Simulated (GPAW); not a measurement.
# How the form of the self-energy moves the gap of GaP (F-43m)

Aim: compare treatments of exchange, screening and correlation for the gap of GaP (F-43m).

Calculated with GPAW 26.7.0; LDA and many-body steps on it, plane waves.

**The experiments to reproduce.**

- Gap 2.25 ± 0.04 eV: optical gap from Tauc plot (fundamental, indirect); spectroscopic ellipsometry, Tauc-Lorentz fit and Tauc plot; 300 K; film (GaP layer on Si reference sample) on Si (“Assessment of GaPSb/Si tandem material association properties for photoelectrochemical cells”, 2020, arxiv:2002.02774).

This is a report of a sequence of runs, with most program output left out.

## (1) The structure

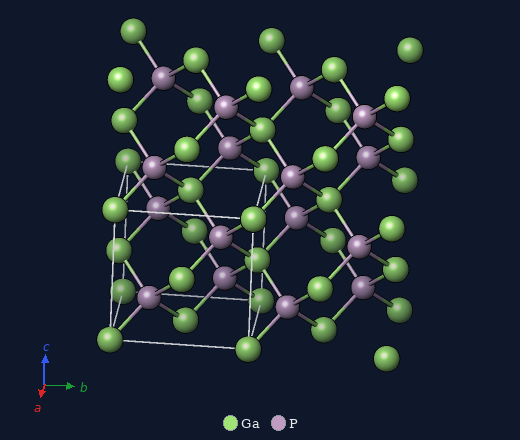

Start, viewed slightly off an axis; gallium green, phosphorus pink. 1×2×2 cells are drawn. This picture shows the conventional cell, with its axes. Bonds to atoms that aren't drawn are left out. Some periodic images of atoms are drawn too.

Coordinates:

```cif
data_structure
_symmetry_space_group_name_H-M 'F-43m'
_symmetry_Int_Tables_number 216
_cell_length_a 5.4505
_cell_length_b 5.4505
_cell_length_c 5.4505
_cell_angle_alpha 90.000
_cell_angle_beta 90.000
_cell_angle_gamma 90.000
_cell_volume 161.92
loop_
_atom_site_label
_atom_site_type_symbol
_atom_site_symmetry_multiplicity
_atom_site_Wyckoff_symbol
_atom_site_fract_x
_atom_site_fract_y
_atom_site_fract_z
_atom_site_occupancy
Ga1 Ga 4 a 0.00000 0.00000 0.00000 1
P1 P 4 d 0.25000 0.25000 0.75000 1
```

The cell and positions come from the Crystallography Open Database and are kept as given unless a step says otherwise.

## (2) Empty states on the mesh, 6×6×6 mesh, 222 bands

This step: GPAW 26.7.0; DFT, LDA, plane waves, PAW.

The sums over transitions need many empty states on a uniform mesh; this step solves for them.

Contents of run.py:

```python
import json
import numpy as np
from gpaw.mpi import world
from gpaw import GPAW

calc = GPAW('gs.gpw').fixed_density(kpts={'size': (6, 6, 6), 'gamma': True},
    parallel={'domain': 1, 'band': 1},
    txt='nscf.txt')
calc.diagonalize_full_hamiltonian(nbands=222)
calc.write('full.gpw', mode='all')
res = {}
kpts = calc.get_ibz_k_points()
res['kpts'] = kpts
res['eigenvalues'] = [calc.get_eigenvalues(kpt=k) for k in range(len(kpts))]
res['n_electrons'] = calc.get_number_of_electrons()

if world.rank == 0:
    with open('result.json', 'w') as f:
        json.dump(res, f, default=lambda x: x.tolist())
```

Run with:

```sh
mpirun -n 4 gpaw python run.py
```

The job ended after 6.9 s (4 MPI ranks of Intel Xeon 6975P-C (Granite Rapids), shared host; peak memory 0.98 GiB; 24 s of CPU time).

Numbers from this step:

```yaml
gap: 1.514 eV
k_of_the_valence_top: 0, 0, 0
k_of_the_conduction_bottom: 0.5, 0.5, 0
least_direct_gap: 1.687 eV
k_points_computed: 16
lowest_point_of_the_top_converged_band_above_the_valence_top: 164.0906 eV
```

On this mesh the gap is 1.514 eV.

## (3) G0W0, Godby-Needs plasmon pole

G0W0 replaces the xc potential by the self-energy, built once from these orbitals. Only a window of levels is corrected, while the sums run over the empty bands that the input names.

This step: G0W0 with a vertex from the rALDA kernel on LDA, plane waves, PAW.

Contents of run.py:

```python
import json
import numpy as np
from gpaw.mpi import world
from gpaw.response.g0w0 import G0W0

gw = G0W0('full.gpw',
    filename='gw',
    kpts=[0, 12],
    bands=(2, 6),
    ecut=175,
    nbands=212,
    integrate_gamma='WS',
    ppa=True,
    xc='rALDA',
    fxc_mode=None,
    fxc_modes=['GWP', 'GWS', 'GWG'],
    do_GW_too=True)
gw.calculate()
res = {mode: {k: v for k, v in r.items() if k != 'sigma_eskwn'}
       for mode, r in gw.all_results.items()}

if world.rank == 0:
    with open('result.json', 'w') as f:
        json.dump(res, f, default=lambda x: x.tolist())
```

Run with:

```sh
mpirun -n 4 gpaw python run.py
```

Wall time 14 min (4 MPI ranks); peak memory 3 GiB; 51 min of CPU time.

This step gave:

```
gap with the vertex in the polarisability    : 2.143 eV
gap with the vertex in the self-energy       : 2.285 eV
gap with the vertex in both                  : 2.227 eV
G0W0 gap on the points computed              : 2.204 eV
least direct G0W0 gap on the computed points : 2.914 eV
Z at the valence top                         : 0.7744
Z at the conduction bottom                   : 0.8010
starting gap on the mesh                     : 1.514 eV
k of the valence top                         : 0, 0, 0
k of the conduction bottom                   : 0.5, 0.5, 0
```

The gap on the mesh goes from 1.51 eV to 2.20 eV, a correction of +0.69 eV.

## (4) G0W0 with rALDA vertex

Changes to run.py since step 3:

```diff
@@ -9,4 +9,4 @@
     bands=(2, 6),
-    ecut=175,
-    nbands=212,
+    ecut=105,
+    nbands=98,
     integrate_gamma='WS',
@@ -14,5 +14,3 @@
     xc='rALDA',
-    fxc_mode=None,
-    fxc_modes=['GWP', 'GWS', 'GWG'],
-    do_GW_too=True)
+    fxc_mode='GWG')
 gw.calculate()
```

Run with:

```sh
mpirun -n 4 gpaw python run.py
```

The job ended after 2 min (4 MPI ranks; peak memory 1.9 GiB; 7.1 min of CPU time).

This step gave:

```
quasiparticle gap on the points computed              : 2.203 eV
least direct quasiparticle gap on the computed points : 2.855 eV
Z at the valence top                                  : 0.7828
Z at the conduction bottom                            : 0.8116
starting gap on the mesh                              : 1.514 eV
k of the valence top                                  : 0, 0, 0
k of the conduction bottom                            : 0.5, 0.5, 0
```

Against G0W0 in GPAW (6×6×6 mesh, 212 bands, screening to 175 eV, Godby-Needs plasmon pole), the gap moves by −0.001 eV.

## (5) Side by side

Times are wall times on 4 MPI ranks of Intel Xeon 6975P-C (Granite Rapids), shared host, good to a factor of about two.

| run | mesh | bands | screening cutoff (eV) | DFT gap (eV) | gap on the mesh (eV) | direct (eV) | time |
| --- | --- | --- | --- | --- | --- | --- | --- |
| G0W0, Godby-Needs plasmon pole | 6×6×6 | 212 | 175 | 1.514 | 2.204 | 2.914 | 14 min |
| G0W0 with rALDA vertex | 6×6×6 | 98 | 105 | 1.514 | 2.203 | 2.855 | 2 min |

## (6) Outcome

| Quantity | Value |
| --- | --- |
| G0W0, Godby-Needs plasmon pole | 2.204 eV |
| G0W0 with rALDA vertex | 2.203 eV |
| known limits | not at the basis limit; no spin-orbit coupling |

G0W0 with rALDA vertex: no change against G0W0, Godby-Needs plasmon pole, at other bands or cutoff, so not like for like. With the rALDA kernel as a vertex the gap is 2.14 eV (in the polarisability), 2.28 eV (in the self-energy) and 2.23 eV (in both), against 2.20 eV without. Against experiment, by G0W0, Godby-Needs plasmon pole: the gap of 2.20 eV lies −0.05 eV from the measured 2.25 ± 0.04 eV (indirect, 300 K, on Si, 2020). These are gaps on the mesh, at modest bands and cutoff. The calculation has static nuclei and no excitons; a measured gap holds zero-point and thermal motion, which mostly lowers it. Bands and cutoff are finite, so the gap is not at the basis limit. The miss can reach some tenths of an eV and take either sign; the mesh is an error of its own. These stock PAW sets were not made for GW; the filled d or f shell of Ga lies in the frozen core, which bears on start and correction. In the G0W0 runs levels were corrected at 2 k points alone, so a gap called «on the mesh» is the least over those, and an edge elsewhere would be missed. The many-body steps are scalar-relativistic: spin-orbit coupling is not in them.

[Paths, hosts, dates, memory and timing lines, banners, echoed tables and standing remarks are left out of the program output.]

[Logs are printed without paths, hosts, clocks, repeated set-up lines and the standing remarks that a program may print on its own settings, such as how far it seeks lower states.]

[Runs of the session that timed out or met a known fault of the program may be left out.]

[Hosts, paths, dates, database ids (printed as entryN), source tags and the programs' standing remarks are cut or masked in the printed files.]
